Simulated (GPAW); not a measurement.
# Band structure of GaP

GaP, hexagonal, space group P6₃mc (No. 186); a = 3.842 Å and c = 6.333 Å. These bands were computed with LDA in GPAW (a plane-wave cutoff of 450 eV). Dots are the computed points. Zero is the top of the valence band.

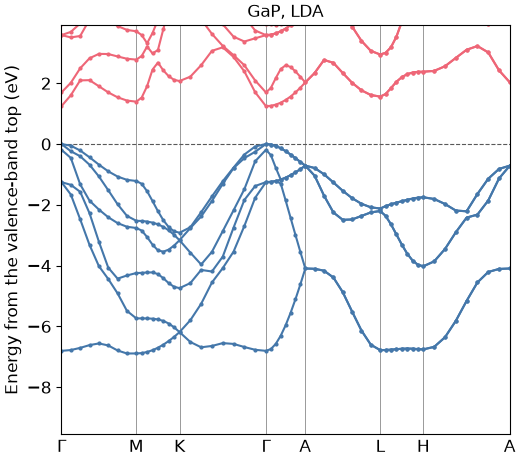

**Where on the path is the highest filled state?** At Γ.

**Where does the lowest empty state lie?** At Γ.

**Is the gap on this path direct, and how large is it?** Direct, 1.24 eV.

Gaps from LDA tend to fall short of measured ones, often by a third or more.

Wall times in the study that this comes from, which may hold more runs than are used here (GPAW, LDA, GaP, 4 atoms, cutoff 450 eV), all on 4 MPI ranks of Arm Neoverse V1, shared host:

| run | k-mesh | wall time |
| --- | --- | --- |
| SCF | 6×6×4 | 5 s |
| bands | – | 8.6 s |

Each time is that of one step. Some steps read the files of earlier runs, which need not all be listed here.
